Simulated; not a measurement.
# LiLaO2 (P2_1/c): B_Li, q = +1, part 2 of 2

One charge state (+1) of a substitutional impurity in LiLaO2 (P2_1/c), run in a cell of 64 host atoms with 1 Li taken out and 1 B put in.

Plane-wave PAW DFT, PBEsol and r2SCAN; relaxation and single points of a defect supercell at fixed charge in a uniform background.

So far. Step 2 (Relaxing the atoms, PBEsol): Among the atoms that came to bonding distance: O44–B12 1.42 Å (from 2.13); O52–B12 1.39 Å (from 1.91); O56–B12 1.39 Å (from 1.99).

## Step 3: Levels and charges at this geometry

Level of this step: plane-wave PAW DFT, PBEsol; single point of a charged defect supercell on the structure relaxed with PBEsol.

Defect states can disperse in a cell of this size, so the energy is taken again at a 2×2×2 shifted mesh, on the relaxed structure. This run also reports how far each state near the gap is spread, and the spin density at the nuclei.

The sampling is now a 2×2×2 shifted mesh.

qp1_M1.point/input.yaml reads:

```yaml
crystal:
  checkpoint: "../qp1_M1.relax.run"
  host: checkpoint
total_charge: 1
basis:
  ecutwfc: 420
  xc_grid: 2
hamiltonian:
  xc: pbesol
kpoints:
  mp_grid: { grid: [2, 2, 2], shift: [0.5, 0.5, 0.5] }
magnetization:
  spin_polarized: true
  initial_magnetization: 1
  spin_locking: { lock_magnetization: hard }
scf:
  occupations: { method: fermi_dirac, width: 0.01 }
  max_iter: 60
output:
  forces: true
  eigenvalues: true
  charged_corrections:
    epsilon: [4.5, 4.58, 4.51]
    static_epsilon: [[20.94, 0.0, 1.74], [0.0, 19.87, 0.0], [1.74, 0.0, 23.55]]
    defect_position: [0.664295, 0.67611, 0.652774]
  eigenstates: { localisation: true }
  populations: true
  efg: {}
  band_densities: [{ bands: [v1, v1] }, { bands: [c1, c1] }]
  write_density: true
  write_potential: true
  volumetric_format: npy
checkpoint:
  read: "../qp1_M1.relax.run"
  write: "../qp1_M1.point.run"
  compress: false
  write_wavefunctions: false
  write_every: 100000
```

On the command line:

```sh
dft run input.yaml --threads 4 --pin off --max-ram 7536MiB --backend cpu --events-out ev --progress --plain --runs-dir out
```

Numbers of over 12 decimals in the logs are rounded to 6 here.

The log of the run:

```text
[...]
crystal.checkpoint: the structure is that of <dir>, a `relax` run, at its step 13: its result, under pbesol at a charge of 1 e; 64 atoms read, 0 with a starting moment; crystal.structure_sha256 for this input is
La: projections on atomic orbitals take those of the free atom [Kr 4d10] 4f0 5s2 5p6 5d1 6s2, of charge +0.00 (hamiltonian.pseudopotentials.projection_atoms); the dataset's partial waves leave at most 1.9e-5 of an orbital's norm unspanned inside its sphere
La: output.efg is read without spin–orbit coupling, which moves field gradients at and beside such atoms by some per cent and up to a factor of two; PAW files take it under magnetization.noncollinear and magnetization.spin_orbit
[...]
Crystal: 64 atoms, lattice volume = 819.245 Å³
Basis set: ecut = 420 eV, 16015 PW (Γ), exchange–correlation on 150×128×150 points (8 copies of the dense FFT grid, shifted against one another)
Bands: 272, of which v1, the nominal top of the filled ones, is band 208 counted from 1 (207 counted from 0)
Symmetry: 1 space group operations
[...]
k-points: 4 of 8 (time reversal used)
[...]
Stability of the state it starts from, as read at its close in the collinear treatment: not read negative (Ritz values of 1 − χ₀K, real part plus size of imaginary part, from 1.1 to 1.9, by its mixing steps under no symmetry); [...]
Starting moments: Σ|m| = 1 μB on 64 of 64 sites; this step starts from the density that it was given
[...]
iter 1 solved again at ethr=1.25e-6 eV; its pass at ethr=3.10e-3 eV (dr2=5.17e-3 eV) is discarded
[...]
SCF iter   8: F=-119835.354285 eV  HF=-119835.354285 eV  |F-HF|=3.80e-9  |Δ(HF+E_count)|=   4.44e-9  Δρ=5.48e-7 (↑5.09e-7 ↓5.48e-7)  dr2=8.63e-9  dr2_m=1.62e-10  M=1.000 μB ∫|m|=1.058 μB  ethr=1.04e-11  ⟨swp⟩=8.6  Hψ=12012  notcnv=0
SCF 1 converged in 8 iterations: F = -119835.354285 eV  dr2 = 8.63e-9
[...]
SCF converged after 8 iterations
[...]
Magnetization: 1.0000 μB (208.0000 up, 207.0000 down)
Absolute magnetization: 1.0636 μB (∫|ρ↑−ρ↓|, with the PAW one-centre terms)
[...]
Per-site moments (μB) at R_I (Å): [(0.000257574, 0.791908), (0.000238897, 0.785002), (0.000167519, 0.790449), [... 61 left out ...]
Free energy (F): -119835.354285 eV
[...]
Internal energy: -119835.354285 eV  (E = F + TS)
E sigma→0 (E₀):  -119835.354285 eV
Fermi energy:    12.242797 (↑ 12.296259, ↓ 10.577823) eV
[...]
--- Forces (eV/Å), atoms counted from 1 ---
  atom   1  Li     0.00556578    -0.00082452     0.00079147
  atom   2  Li    -0.00319258     0.00542592     0.00266820
  [... 9 atoms left out ...]
  atom  12  B      0.05456656    -0.01120936    -0.00255186
  [... 14 atoms left out ...]
  atom  27  La    -0.01355587     0.01579720     0.00992192
  atom  28  La    -0.01250620    -0.04264039     0.00247388
  [... 3 atoms left out ...]
  atom  32  La     0.01758570     0.00187237    -0.00811144
  [... 7 atoms left out ...]
  atom  40  O      0.00084561     0.00217828    -0.00011561
  [... 3 atoms left out ...]
  atom  44  O     -0.02698074     0.00053271    -0.00249141
  [... 7 atoms left out ...]
  atom  52  O     -0.01496149     0.01671774     0.00430690
  [... 3 atoms left out ...]
  atom  56  O     -0.04710736     0.01151826     0.01768234
  atom  57  O     -0.00759937     0.00238753     0.00414224
  [... 7 atoms left out ...]
  max |Σ_I F_I| component: 1.83e-5 eV/Å
--- PAW observables at the nuclei: V_zz in 10²¹ V/m², potentials from the cell's mean, atoms counted from 1 ---
  atom   1  Li V_zz =    -0.158829   η = 0.8468   by run symmetry: allowed
            electrostatic potential = -174.150339 V   contact ρ = 93.071694 e/Å³   contact ρ_s (e/Å³): all electrons +0.000409, valence +0.000406
  [... 20 lines on atoms farther from the defect left out ...]
  atom  12  B  V_zz =    +2.192867   η = 0.2018   by run symmetry: allowed
[...]
atom  27  La V_zz =   +12.332450   η = 0.8210   by run symmetry: allowed
[...]
atom  28  La V_zz =    -9.963681   η = 0.6335   by run symmetry: allowed
[...]
atom  32  La V_zz =   -11.473665   η = 0.3406   by run symmetry: allowed
[...]
atom  40  O  V_zz =    +0.946445   η = 0.7813   by run symmetry: allowed
[...]
atom  44  O  V_zz =    +4.991430   η = 0.9346   by run symmetry: allowed
[...]
atom  52  O  V_zz =    -5.596217   η = 0.6898   by run symmetry: allowed
[...]
atom  56  O  V_zz =    -5.092795   η = 0.9692   by run symmetry: allowed
[...]
atom  57  O  V_zz =    +2.242873   η = 0.3271   by run symmetry: allowed
[...]
--- Charged-cell corrections in eV (Makov–Payne, q = +1.000 e, ε = [4.500, 4.580, 4.510] of the electrons, [[20.940, 0.000, 1.740], [0.000, 19.870, 0.000], [1.740, 0.000, 23.550]] with the ions) ---
[...]
F Makov-Payne    = n/a  (the rows are of the electrons' constant alone; dft place-levels tells what screens the charge)
[...]
--- Band table (eV; the first three rows and the last of 8) ---
[...]
[... further k-points left out ...]
--- Löwdin populations: 64 sites ---
  site symbol       q [e]    m [muB]
     0     Li      2.2533     0.0005
     1     Li      2.2543     0.0006
  [... 9 atoms left out ...]
    11      B      2.5409     0.0289
  [... 14 atoms left out ...]
    26     La     10.1831     0.0077
    27     La     10.2947     0.2855
  [... 3 atoms left out ...]
    31     La     10.1858     0.0098
  [... 7 atoms left out ...]
    39      O      6.5826     0.0010
  [... 3 atoms left out ...]
    43      O      6.5166     0.0016
  [... 7 atoms left out ...]
    51      O      6.5040     0.0003
  [... 3 atoms left out ...]
    55      O      6.4825     0.0027
    56      O      6.6909     0.0007
  [... 7 atoms left out ...]
  spilling = 0.004426 (of n_electrons = 415.000000)
--- Band densities, each state counted as filled ---
  window                                       electrons  max residual (eV)  cut levels
  bands: [v1, v1]                    1.000000 + 1.000000             3.7e-4           0
  bands: [c1, c1]                    1.000000 + 1.000000             2.4e-4           0
```

It took 3.2 min on 4 threads of Arm Neoverse V2, shared host; peak memory 4.8 GiB.

In the SCF lines HF is the Harris–Foulkes energy and dr2 the Hartree energy of the density residual, in eV; the loop may stop once dr2 is under the threshold and the program's other checks hold. Hψ counts applications of the Hamiltonian.

Under PBEsol at a 2×2×2 shifted mesh the largest force component on this structure is 0.05 eV/Å.

From eigenstates.tsv, first k-point; energies on the run's zero. The participation number counts the atoms that a state is spread over, of 64; bands count from 0.

```csv
spin,band,energy (eV),occupation,participation,largest share on,share
down,201,8.392,1.00,29.1,O57,0.06
down,202,8.411,1.00,26.9,O40,0.09
down,203,8.462,1.00,30.5,O61,0.06
down,204,8.487,1.00,24.8,O40,0.09
down,205,8.540,1.00,26.1,O58,0.09
down,206,8.621,1.00,25.1,O55,0.09
down,207,12.551,0.00,30.4,La28,0.10
down,208,12.705,0.00,38.8,La21,0.06
down,209,12.742,0.00,38.5,La29,0.05
down,210,12.807,0.00,36.9,La25,0.06
down,211,12.853,0.00,37.6,La21,0.06
up,202,8.407,1.00,27.0,O40,0.09
up,203,8.456,1.00,31.0,O61,0.05
up,204,8.483,1.00,24.7,O40,0.09
up,205,8.535,1.00,26.4,O58,0.09
up,206,8.617,1.00,25.1,O55,0.09
up,207,12.027,1.00,13.4,La28,0.16
up,208,12.660,0.00,37.5,La21,0.07
up,209,12.705,0.00,38.8,La21,0.06
up,210,12.771,0.00,38.3,La23,0.06
up,211,12.800,0.00,33.8,La21,0.07
up,212,12.888,0.00,38.3,La20,0.07
```

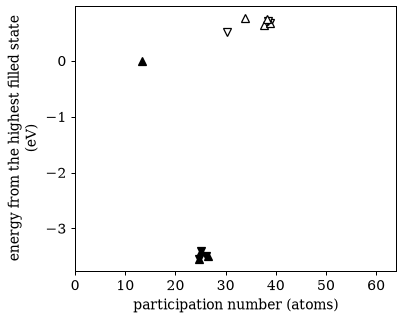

States next to the filling edge at the first k-point: energy against spread. Filled marks are occupied, open marks empty; triangles up and down are the spins.

Under PBEsol at the first k-point of a 2×2×2 shifted mesh, the highest filled state is spin up, spread over 13 of 64 atoms, and the lowest empty one, 0.52 eV above it, is spin down, spread over 30 of 64 atoms.

Löwdin populations of the atoms near the centre, and their excess over far atoms of the same element, which can also hold differences between inequivalent host sites (the log counts sites from 0):

```csv
atom,distance from the centre (Å),electrons,excess
B12,0.67,2.541,-
O52,1.35,6.504,-0.173
O56,1.53,6.483,-0.194
O44,1.84,6.517,-0.160
O40,2.29,6.583,-0.094
La32,2.85,10.186,-0.052
O57,2.96,6.691,0.014
Li1,3.04,2.253,-0.002
```

The largest moments in the atoms' spheres: La28 0.07, La31 0.04, La22 0.04, Li16 0.02, La23 0.01, La19 0.01 μB.

Isotropic hyperfine couplings from the contact spin densities (Fermi contact term with core polarisation, no dipolar part), the largest:

```csv
atom,isotope,distance from the centre (Å),contact spin density (e/Å³),A (MHz)
La28,139La,3.07,0.891,84.0
Li16,7Li,3.76,0.123,31.8
La22,139La,5.24,0.264,24.9
La31,139La,5.66,0.213,20.1
O56,17O,1.53,0.200,-18.0
B12,11B,0.67,0.0624,13.3
La20,139La,3.34,0.107,10.1
La23,139La,3.58,-0.0474,-4.5
La17,139La,3.35,0.0388,3.7
O64,17O,4.80,0.0303,-2.7
```

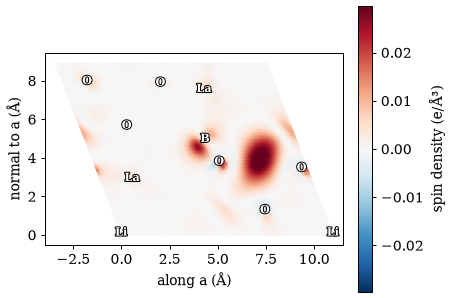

Spin density in the ab plane at fractional z = 0.653, through the centre, with atoms of Li and B and La and O within 0.45 Å of it.

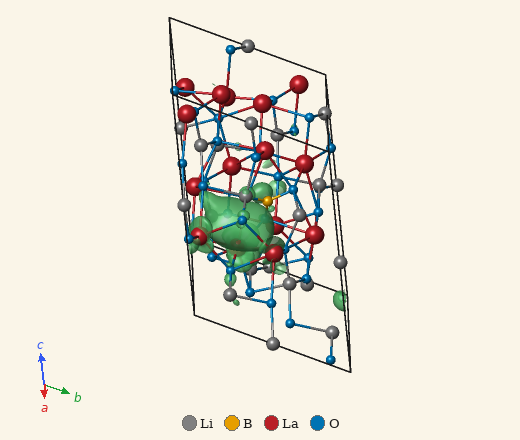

Surfaces of spin density = ±0.01 e/Å³, which hold about 50 % of the integral of its size. The two colours are the two signs. Bonds to atoms that aren't drawn are left out.

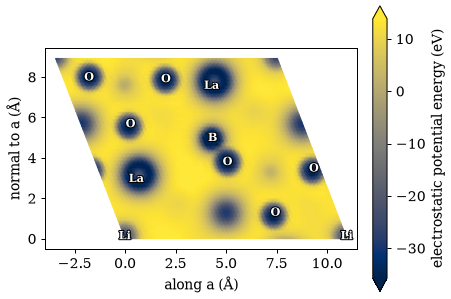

Electrostatic potential energy in the ab plane at fractional z = 0.653, through the centre, with atoms of Li and B and La and O within 0.45 Å of it. With pseudopotentials it is smooth inside the atoms' cores, unlike the true potential.

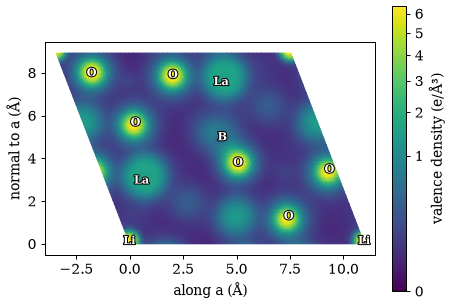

Valence density in the ab plane at fractional z = 0.653, through the centre, with atoms of Li and B and La and O within 0.45 Å of it. It is the smooth field of the valence electrons, not physical close to the nuclei. The colour scale is stretched toward low values.

## Step 4: Single point, r2SCAN

r2SCAN on the same structure is run to see how far the result rests on the functional, though not on the errors that semilocal functionals share; the sampling changes too, to one point at (¼, ¼, ¼), so differences hold both changes.

The sampling is now one point at (¼, ¼, ¼).

qp1_M1.r2scan/input.yaml reads:

```yaml
crystal:
  checkpoint: "../qp1_M1.relax.run"
  host: checkpoint
total_charge: 1
basis:
  ecutwfc: 500
  xc_grid: 2
hamiltonian:
  xc: r2scan
kpoints:
  mp_grid: { grid: [1, 1, 1], shift: [0.25, 0.25, 0.25] }
magnetization:
  spin_polarized: true
  initial_magnetization: 1
  spin_locking: { lock_magnetization: hard }
scf:
  occupations: { method: fermi_dirac, width: 0.01 }
  max_iter: 60
output:
  forces: true
  eigenvalues: true
  charged_corrections:
    epsilon: [4.5, 4.58, 4.51]
    static_epsilon: [[20.94, 0.0, 1.74], [0.0, 19.87, 0.0], [1.74, 0.0, 23.55]]
    defect_position: [0.664295, 0.67611, 0.652774]
checkpoint:
  write: "../qp1_M1.r2scan.run"
  compress: false
  write_wavefunctions: false
  write_every: 100000
```

The log of the run:

```text
[...]
Warning: where an SCF of this run starts from atoms to list the orders of its open shells, La (sites 16, 17, 18, 19, 20, 21, 22, 23, 24, 25, 26, 27, 28, 29, 30, 31, from 0) starts with 0.13 μB on its 4f shell, in the place of the 0.02 μB that the deck gives [...]
Warning: This run holds its total moment fixed (magnetization.spin_locking.lock_magnetization: hard) and mixes its density by anderson or broyden (scf.mixing.algorithm, typed or taken by auto). [...]
[...]
Crystal: 64 atoms, lattice volume = 819.245 Å³
Basis set: ecut = 500 eV, 20857 PW (Γ), exchange–correlation on 162×144×162 points (8 copies of the dense FFT grid, shifted against one another)
Bands: 272, of which v1, the nominal top of the filled ones, is band 208 counted from 1 (207 counted from 0)
Symmetry: 1 space group operations
[...]
k-points: 1
[...]
E sigma→0 (E₀):  -121782.821886 eV
Fermi energy:    12.585972 (↑ 12.627690, ↓ 10.741122) eV
[...]
--- Forces (eV/Å), atoms counted from 1 ---
  atom   1  Li     0.01810447    -0.02714097    -0.00541731
  atom   2  Li    -0.00457086    -0.03234493    -0.02330419
  [... 9 atoms left out ...]
  atom  12  B     -0.06113808     0.05471198    -0.07498262
  [... 14 atoms left out ...]
  atom  27  La     0.00918310    -0.02257128    -0.02180974
  atom  28  La    -0.06501848     0.16441705    -0.03297037
  [... 3 atoms left out ...]
  atom  32  La    -0.00513308     0.02111875     0.02683073
  [... 7 atoms left out ...]
  atom  40  O     -0.12401409     0.01423654    -0.02062502
  [... 3 atoms left out ...]
  atom  44  O     -0.26556871    -0.07977136    -0.14920926
  [... 7 atoms left out ...]
  atom  52  O      0.05865904     0.33523114    -0.01320705
  [... 3 atoms left out ...]
  atom  56  O      0.33536366    -0.28057898     0.16303333
  atom  57  O     -0.00986801    -0.03089560     0.11206010
  [... 7 atoms left out ...]
  max |Σ_I F_I| component: 2.61e-3 eV/Å
[...]
--- Band table (eV) ---
[...]
[key lines of the parts left out:]
SCF converged after 17 iterations
Magnetization: 1.0000 μB (208.0000 up, 207.0000 down)
Free energy (F): -121782.821886 eV
```

Elapsed: 1.9 min, on 4 threads; peak memory 3.7 GiB; 7.4 min of CPU time.

Under r2SCAN at one point at (¼, ¼, ¼) the largest force component on this structure is 0.34 eV/Å, so it isn't at rest in these settings. Filled and empty levels lie 0.80 eV apart, against 0.52 eV under PBEsol at the same k-points.

The largest moments in the atoms' spheres: La28 0.07, La31 0.05, La22 0.04, Li16 0.02, O34 0.01, La23 0.01 μB.

## Step 5: What came out

* charge: +1
* total moment: 1.00 μB, locked in the input
* energy gained in the first finished relaxation of this state as set up: 5.20 eV, from the randomly displaced start
* largest displacement from the ideal sites (PBEsol): 0.68 Å
* neighbours of B12 (PBEsol): O 1.39, O 1.39, O 1.42, Li 2.66, O 2.78, La 2.83, La 2.85 Å
* move of B12 off its site: 0.68 Å
* highest filled state at the first k-point: spin up, spread over 13 of 64 atoms
* lowest empty state at the first k-point: 0.52 eV above it, spin down, spread over 30 of 64 atoms
* largest contact hyperfine coupling: 84 MHz (139La, La28)

At charge +1 the cell relaxes by 5.20 eV from its start (a figure that depends in part on that start) in its first finished relaxation; after the last one (PBEsol) atoms stand up to 0.68 Å from the ideal sites; at the first k-point the highest filled state is spread over 13 of 64 atoms and the lowest empty one lies 0.52 eV above it. The energy fell by 5.202 eV from the randomly displaced start; against the sites as typed, B12 ends farthest off, by 0.68 Å, once the mean shift is taken out. B12 ends 0.67 Å from where it was put, so the defect's name tells the start alone. Limits: PBEsol makes the gap too small and tends to spread out bound carriers; spin–orbit coupling, which can matter with heavy atoms, is left out.

[Logs are printed without paths, hosts, clocks, repeated set-up lines and the standing remarks that a program may print on its own settings, such as how far it seeks lower states.]

[Hosts, paths, dates, database ids (printed as entryN), source tags and the programs' standing remarks are cut or masked in the printed files.]

[A defect's name tells the site on which it was built; relaxed atoms can leave that site.]

[For some hosts the program warned that the k-mesh of the response run may be too coarse for force constants and the static dielectric constant; such warnings are not shown here.]
